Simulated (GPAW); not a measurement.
# Li2O (Fm-3m): the Li K absorption edge, part 3 of 4

How does the Li K edge of Li2O (Fm-3m) move when the bonds are compressed or stretched?

GPAW 26.7.0; X-ray absorption from dipole matrix elements to empty bands, plane-wave PAW LDA.

So far. Step 4 (Spectrum with FCH, Li atom 2): The hole costs E(hole) − E(ground) = 52.72 eV, and the lowest empty level of the hole cell on the spectrum's mesh lies at 5.82 eV, which puts the zero at 58.54 eV. One term is added: -3.34 eV, since the hole is spin-paired here and a spin-polarised one costs that much less in the free atom (computed apart). The photon energy is then 55.20 eV. The tabulated edge of the element is 54.7 eV.

## Step 8: Spectrum with FCH, Li atom 2

Shorter bonds are expected to push antibonding states and scattering resonances up, and longer ones down; the cell is scaled to test that.

Changed against the first core-hole run: volume scale from 1 to 0.97.

xas.py reads:

```python
import numpy as np
from ase import Atoms
from ase.parallel import parprint, paropen
from gpaw import GPAW, PW, FermiDirac, Mixer, MixerDif, setup_paths
from gpaw.test import gen
setup_paths.insert(0, '.')
gen('Li', name='fch1s', xcname='LDA', corehole=(1, 0, 1), write_xml=True)
from gpaw.mpi import world
world.barrier()

atoms = Atoms('O6Li12',
    cell=[[-2.28171558, -2.28171558, -4.56343116],
     [-2.28171558, -2.28171558, 4.56343116],
     [-2.28171558, 4.56343116, 2.28171558]],
    scaled_positions=[[0, 0, 0],
     [0.66666667, 0, 0.33333333],
     [0.5, 0.5, 0],
     [0.33333333, 0, 0.66666667],
     [0.16666667, 0.5, 0.33333333],
     [0.83333333, 0.5, 0.66666667],
     [0.875, 0.625, 0],
     [0.54166667, 0.625, 0.33333333],
     [0.375, 0.125, 0],
     [0.20833333, 0.625, 0.66666667],
     [0.04166667, 0.125, 0.33333333],
     [0.70833333, 0.125, 0.66666667],
     [0.625, 0.875, 0],
     [0.29166667, 0.875, 0.33333333],
     [0.125, 0.375, 0],
     [0.95833333, 0.875, 0.66666667],
     [0.79166667, 0.375, 0.33333333],
     [0.45833333, 0.375, 0.66666667]],
    pbc=True)
atoms.calc = calc = GPAW(legacy_gpaw=True, mode=PW(500, force_complex_dtype=True), xc='LDA', setups={6: 'fch1s'},
    kpts={'size': (4, 3, 4), 'gamma': True}, occupations=FermiDirac(0.02),
    charge=0, mixer=Mixer(0.1, 5, 50), maxiter=150,
    convergence={'density': 0.0001, 'eigenstates': 1e-6}, txt='scf.txt')
energy = atoms.get_potential_energy() + calc.get_reference_energy()
ef = calc.get_fermi_level()
out = dict(energy=energy, fermi=ef, forces=atoms.get_forces().tolist())
parprint(f'all-electron energy {energy:.4f} eV, Fermi level {ef:.4f} eV')
ev = np.array([[calc.get_eigenvalues(k, s) for k in range(len(calc.get_ibz_k_points()))] for s in range(calc.get_number_of_spins())])
out['homo'], out['lumo'], out['counts'] = ev[ev < ef].max(), ev[ev > ef].min(), sorted(set((ev < ef).sum((0, 2)).tolist()))
out['filled'] = (ev[:, 0] < ef).sum(1).tolist()

from ase.units import Ha
from gpaw.xas import dipole_matrix_elements
nb = int(calc.get_number_of_electrons() / 2) + 88
top, nb = nb, nb + 8 + nb // 12
nscf = calc.fixed_density(kpts={'size': (5, 5, 5), 'gamma': True}, nbands=nb,
    convergence={'bands': top, 'eigenstates': 5e-3}, maxiter=60, txt='nscf.txt')
cell = atoms.cell.array
ops = [cell.T @ U.T @ np.linalg.inv(cell.T) for U in nscf.wfs.kd.symmetry.op_scc]
filled = [24]  # bands filled in the ground state, by spin
E = np.arange(-6, 34, 0.1)
fwhm = np.interp(E, [4, 25], [0.9, 3.5])
Y, X, zero, highest = 0, 0, 1e9, 1e9
for spin in range(nscf.get_number_of_spins()):
    wfs = nscf.wfs
    mine = wfs.bd.get_slice()  # this rank's bands
    A = dipole_matrix_elements(wfs.setups[6])
    eps = np.zeros((wfs.kd.nibzkpts, nb))
    d = np.zeros((3, A.shape[1], wfs.kd.nibzkpts, nb), complex)
    for kpt in wfs.kpt_u:
        if kpt.s == spin and 6 in kpt.P_ani:
            eps[kpt.k, mine] = kpt.eps_n * Ha
            d[:, :, kpt.k, mine] = (kpt.weight * wfs.nspins / 2) ** 0.5 * np.inner(A, kpt.P_ani[6])
    world.sum(eps)
    world.sum(d)
    T = np.einsum('amkn,bmkn->abkn', d, d.conj()).real
    T = sum(np.einsum('ai,ijkn,bj->abkn', R, T, R) for R in ops) / len(ops)
    empty = np.ones_like(eps, bool) & (np.arange(nb) >= filled[spin])
    zero, highest = min(zero, eps[empty].min()), min(highest, eps[:, top - 1].min())
    lines = [(eps, T, empty)] if spin == 0 else lines + [(eps, T, empty)]
for eps, T, empty in lines:
    f = np.einsum('aakn->akn', T).reshape(3, -1)
    x = eps.ravel() - zero
    w = np.interp(x, E, fwhm) / 2.35482
    g = np.exp(-0.5 * ((E[:, None] - x) / w) ** 2) / (w * (2 * np.pi) ** 0.5)
    Y = Y + (f * empty.ravel()) @ g.T
    X = X + (f * ~empty.ravel()) @ g.T
out.update(E=E.round(2).tolist(), xas=Y.tolist(), xes=X.tolist(), zero=zero, valid=highest - zero, nk=len(eps), nb=nb)
for i in range(0, len(E), 10):
    parprint(f'{E[i]:7.2f}', *(f'{v:10.3e}' for v in Y[:, i]))
import json
with paropen('out.json', 'w') as f:
    json.dump(out, f)
```

Launch:

```bash
$ OMP_NUM_THREADS=1 mpirun -n 4 gpaw python xas.py
```

Numbers of over 12 decimals in the logs are rounded to 6 here.

The log of the run:

```text
Input parameters:
  convergence: {density: 0.0001,
                eigenstates: 1e-06}
  kpts: {gamma: True,
         size: (4, 3, 4)}
  maxiter: 150
  mixer: {backend: pulay,
          beta: 0.1,
          method: separate,
          nmaxold: 5,
          weight: 50}
  mode: {ecut: 500.0,
         force_complex_dtype: True,
         name: pw}
  occupations: {fixmagmom: False,
                name: fermi-dirac,
[...]
*p    :     0.626952
*d    :     0.000000
--------------------------------

Diagonalizing with gridspacing h=0.050

state   all-electron     PAW
-------------------------------
2s:      -0.451969    -0.451984
2p:      -0.373048    -0.373160
*d:                   -0.093511
*f:                   -0.020693
-------------------------------
all-electron energy -14602.2796 eV, Fermi level 2.9042 eV
[...]
32.00  7.348e-04  7.348e-04  7.473e-04
  33.00  7.568e-04  7.568e-04  7.621e-04
[key lines of the parts left out:]
Converged after 14 iterations.
Dipole moment: (-0.539140, -0.539140, -0.921526) |e|*Ang
Free energy:   -106.914276
Fermi level: 2.90418
```

It took 82 s on 4 MPI ranks of Arm Neoverse V1, shared host; peak memory 0.42 GiB; 5.5 min of CPU time.

```csv
E (eV),first run,this run
-2.0,0.00,0.00
-1.0,0.00,0.00
0.0,0.23,0.21
1.0,1.33,1.20
2.0,1.89,1.92
3.0,0.57,0.62
4.0,0.90,0.61
5.0,3.60,3.61
6.0,1.87,2.23
7.0,1.01,1.05
8.0,0.51,0.56
9.0,0.35,0.39
10.0,0.34,0.33
11.0,0.58,0.50
12.0,0.82,0.76
13.0,0.81,0.83
14.0,0.65,0.69
15.0,0.66,0.62
16.0,0.90,0.80
17.0,1.05,1.02
18.0,0.93,1.00
19.0,0.72,0.80
20.0,0.54,0.61
21.0,0.41,0.46
22.0,0.31,0.35
23.0,0.26,0.27
24.0,0.25,0.24
25.0,0.26,0.25
26.0,0.24,0.25
27.0,0.22,0.23
28.0,0.20,0.21
29.0,0.21,0.20
30.0,0.22,0.20
```

The scaled spectrum changes by 12 % r.m.s. The highest intensity below 16 eV goes from 5.0 eV (3.60) to 5.2 eV (3.72).

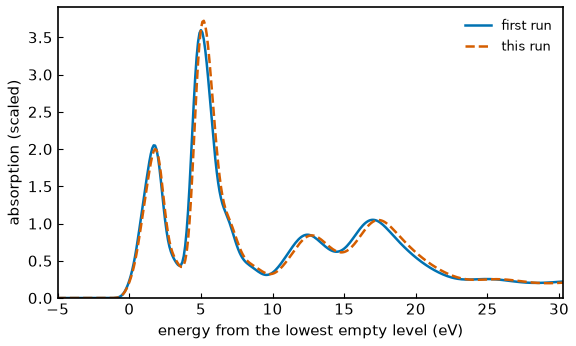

The effect of the change (volume scale from 1 to 0.97).

The photon energy of the zero moves by -0.05 eV.

## Step 9: Reference energy of the supercell

The cell changes for the next run, so it gets a reference energy of its own.

The cell differs from the one that the last finished run ended in (a 5.589 → 5.702 Å, b 5.589 → 5.702 Å, c 5.589 → 5.702 Å).

scf.py reads:

```python
import numpy as np
from ase import Atoms
from ase.parallel import parprint, paropen
from gpaw import GPAW, PW, FermiDirac, Mixer, MixerDif, setup_paths
from gpaw.test import gen
setup_paths.insert(0, '.')
gen('Li', name='nch1s', xcname='LDA', corehole=(1, 0, 0), write_xml=True)
from gpaw.mpi import world
world.barrier()

atoms = Atoms('O6Li12',
    cell=[[-2.32782327, -2.32782327, -4.65564653],
     [-2.32782327, -2.32782327, 4.65564653],
     [-2.32782327, 4.65564653, 2.32782327]],
    scaled_positions=[[0, 0, 0],
     [0.66666667, 0, 0.33333333],
     [0.5, 0.5, 0],
     [0.33333333, 0, 0.66666667],
     [0.16666667, 0.5, 0.33333333],
     [0.83333333, 0.5, 0.66666667],
     [0.875, 0.625, 0],
     [0.54166667, 0.625, 0.33333333],
     [0.375, 0.125, 0],
     [0.20833333, 0.625, 0.66666667],
     [0.04166667, 0.125, 0.33333333],
     [0.70833333, 0.125, 0.66666667],
     [0.625, 0.875, 0],
     [0.29166667, 0.875, 0.33333333],
     [0.125, 0.375, 0],
     [0.95833333, 0.875, 0.66666667],
     [0.79166667, 0.375, 0.33333333],
     [0.45833333, 0.375, 0.66666667]],
    pbc=True)
atoms.calc = calc = GPAW(legacy_gpaw=True, mode=PW(500, force_complex_dtype=True), xc='LDA', setups={6: 'nch1s'},
    kpts={'size': (4, 3, 4), 'gamma': True}, occupations=FermiDirac(0.02),
    charge=0, mixer=Mixer(0.1, 5, 50), maxiter=150,
    convergence={'density': 0.0001, 'eigenstates': 1e-6}, txt='scf.txt')
energy = atoms.get_potential_energy() + calc.get_reference_energy()
ef = calc.get_fermi_level()
out = dict(energy=energy, fermi=ef, forces=atoms.get_forces().tolist())
parprint(f'all-electron energy {energy:.4f} eV, Fermi level {ef:.4f} eV')
ev = np.array([[calc.get_eigenvalues(k, s) for k in range(len(calc.get_ibz_k_points()))] for s in range(calc.get_number_of_spins())])
out['homo'], out['lumo'], out['counts'] = ev[ev < ef].max(), ev[ev > ef].min(), sorted(set((ev < ef).sum((0, 2)).tolist()))
out['filled'] = (ev[:, 0] < ef).sum(1).tolist()
import json
with paropen('out.json', 'w') as f:
    json.dump(out, f)
```

Launch:

```bash
$ OMP_NUM_THREADS=1 mpirun -n 4 gpaw python scf.py
```

The log of the run:

```text
Input parameters:
  convergence: {density: 0.0001,
                eigenstates: 1e-06}
  kpts: {gamma: True,
         size: (4, 3, 4)}
  maxiter: 150
  mixer: {backend: pulay,
          beta: 0.1,
          method: separate,
          nmaxold: 5,
          weight: 50}
  mode: {ecut: 500.0,
         force_complex_dtype: True,
         name: pw}
  occupations: {fixmagmom: False,
                name: fermi-dirac,
[...]
--------------------------------
2s(1) :    -0.105610     0.995217
*s    :     0.894390
2p(0) :    -0.041382     0.995581
*p    :     0.958618
*d    :     0.000000
--------------------------------

Diagonalizing with gridspacing h=0.050

state   all-electron     PAW
-------------------------------
2s:      -0.105610    -0.105589
2p:      -0.041382    -0.041286
*d:                    0.026692
*f:                    0.061621
-------------------------------
all-electron energy -14654.5517 eV, Fermi level 2.2192 eV
[key lines of the parts left out:]
Converged after 12 iterations.
Dipole moment: (0.000777, 0.000777, -0.001006) |e|*Ang
Free energy:    -91.797746
Fermi level: 2.21924
```

Elapsed: 22 s, on 4 MPI ranks; peak memory 0.28 GiB; 88 s of CPU time.

Reference energy: -14654.552 eV with the cores included.

## Step 10: Spectrum with FCH, Li atom 2

Shorter bonds are expected to push antibonding states and scattering resonances up, and longer ones down; the cell is scaled to test that.

Changed against the first core-hole run: volume scale from 1 to 1.03.

Edit xas.py of step 8 so:

```diff
@@ -11,5 +11,5 @@
 atoms = Atoms('O6Li12',
-    cell=[[-2.28171558, -2.28171558, -4.56343116],
-     [-2.28171558, -2.28171558, 4.56343116],
-     [-2.28171558, 4.56343116, 2.28171558]],
+    cell=[[-2.32782327, -2.32782327, -4.65564653],
+     [-2.32782327, -2.32782327, 4.65564653],
+     [-2.32782327, 4.65564653, 2.32782327]],
     scaled_positions=[[0, 0, 0],
@@ -47,3 +47,3 @@
 from gpaw.xas import dipole_matrix_elements
-nb = int(calc.get_number_of_electrons() / 2) + 88
+nb = int(calc.get_number_of_electrons() / 2) + 93
 top, nb = nb, nb + 8 + nb // 12
```

Launch:

```bash
$ OMP_NUM_THREADS=1 mpirun -n 4 gpaw python xas.py
```

The log of the run:

```text
Input parameters:
  convergence: {density: 0.0001,
                eigenstates: 1e-06}
  kpts: {gamma: True,
         size: (4, 3, 4)}
  maxiter: 150
  mixer: {backend: pulay,
          beta: 0.1,
          method: separate,
          nmaxold: 5,
          weight: 50}
  mode: {ecut: 500.0,
         force_complex_dtype: True,
         name: pw}
  occupations: {fixmagmom: False,
                name: fermi-dirac,
[...]
*p    :     0.626952
*d    :     0.000000
--------------------------------

Diagonalizing with gridspacing h=0.050

state   all-electron     PAW
-------------------------------
2s:      -0.451969    -0.451984
2p:      -0.373048    -0.373160
*d:                   -0.093511
*f:                   -0.020693
-------------------------------
all-electron energy -14601.5635 eV, Fermi level 2.5259 eV
[...]
32.00  8.218e-04  8.216e-04  8.210e-04
  33.00  8.375e-04  8.373e-04  8.197e-04
[key lines of the parts left out:]
Converged after 14 iterations.
Dipole moment: (-0.544655, -0.544654, -0.939661) |e|*Ang
Free energy:   -106.198171
Fermi level: 2.52588
```

Wall time 2.5 min (4 MPI ranks); peak memory 0.52 GiB.

```csv
E (eV),first run,this run
-2.0,0.00,0.00
-1.0,0.00,0.00
0.0,0.23,0.26
1.0,1.33,1.45
2.0,1.89,1.83
3.0,0.57,0.54
4.0,0.90,1.30
5.0,3.60,3.41
6.0,1.87,1.63
7.0,1.01,0.95
8.0,0.51,0.47
9.0,0.35,0.32
10.0,0.34,0.38
11.0,0.58,0.66
12.0,0.82,0.86
13.0,0.81,0.77
14.0,0.65,0.63
15.0,0.66,0.74
16.0,0.90,0.99
17.0,1.05,1.03
18.0,0.93,0.85
19.0,0.72,0.65
20.0,0.54,0.48
21.0,0.41,0.36
22.0,0.31,0.28
23.0,0.26,0.25
24.0,0.25,0.26
25.0,0.26,0.25
26.0,0.24,0.23
27.0,0.22,0.21
28.0,0.20,0.21
29.0,0.21,0.22
30.0,0.22,0.23
```

The scaled spectrum changes by 11 % r.m.s. The highest intensity below 16 eV goes from 5.0 eV (3.60) to 4.8 eV (3.47).

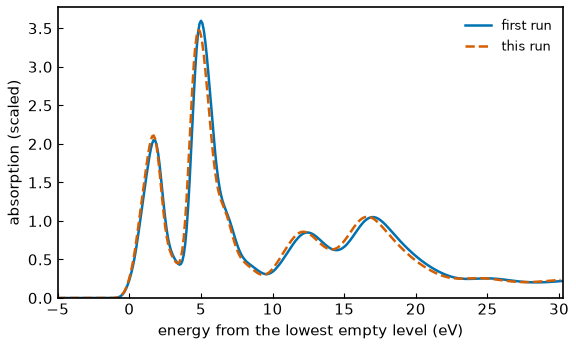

The effect of the change (volume scale from 1 to 1.03).

The photon energy of the zero moves by +0.05 eV.

## Step 11: Supercell without a hole, the energy reference

The cell changes for the next run, so it gets a reference energy of its own.

The cell differs from the one that the last finished run ended in (a 5.702 → 5.757 Å, b 5.702 → 5.757 Å, c 5.702 → 5.757 Å).

Edit scf.py of step 9 so:

```diff
@@ -11,5 +11,5 @@
 atoms = Atoms('O6Li12',
-    cell=[[-2.32782327, -2.32782327, -4.65564653],
-     [-2.32782327, -2.32782327, 4.65564653],
-     [-2.32782327, 4.65564653, 2.32782327]],
+    cell=[[-2.35020756, -2.35020756, -4.70041511],
+     [-2.35020756, -2.35020756, 4.70041511],
+     [-2.35020756, 4.70041511, 2.35020756]],
     scaled_positions=[[0, 0, 0],
```

Launch:

```bash
$ OMP_NUM_THREADS=1 mpirun -n 4 gpaw python scf.py
```

The log of the run:

```text
Input parameters:
  convergence: {density: 0.0001,
                eigenstates: 1e-06}
  kpts: {gamma: True,
         size: (4, 3, 4)}
  maxiter: 150
  mixer: {backend: pulay,
          beta: 0.1,
          method: separate,
          nmaxold: 5,
          weight: 50}
  mode: {ecut: 500.0,
         force_complex_dtype: True,
         name: pw}
  occupations: {fixmagmom: False,
                name: fermi-dirac,
[...]
--------------------------------
2s(1) :    -0.105610     0.995217
*s    :     0.894390
2p(0) :    -0.041382     0.995581
*p    :     0.958618
*d    :     0.000000
--------------------------------

Diagonalizing with gridspacing h=0.050

state   all-electron     PAW
-------------------------------
2s:      -0.105610    -0.105589
2p:      -0.041382    -0.041286
*d:                    0.026692
*f:                    0.061621
-------------------------------
all-electron energy -14654.3879 eV, Fermi level 2.0092 eV
[key lines of the parts left out:]
Converged after 13 iterations.
Dipole moment: (0.000793, 0.000793, -0.000891) |e|*Ang
Free energy:    -91.633980
Fermi level: 2.00922
```

It took 24 s on 4 MPI ranks; peak memory 0.28 GiB.

Reference energy: -14654.388 eV with the cores included.

[end of part 3 of 4]

[Banner, clock and machine lines of the logs are left out without a mark of their own.]

[Logs are printed without paths, hosts, clocks, repeated set-up lines and the standing remarks that a program may print on its own settings, such as how far it seeks lower states.]

[Hosts, paths, dates, database ids (printed as entryN), source tags and the programs' standing remarks are cut or masked in the printed files.]

[Lists of maxima count a maximum above −3 eV only where it reaches 4 % of the highest in the window and stands out from its surroundings by 2 % of it (1.5 % where it reaches 55 %); shoulders and weaker maxima are passed over, and of the rest the first, up to two pre-edge ones and the few strongest are named.]
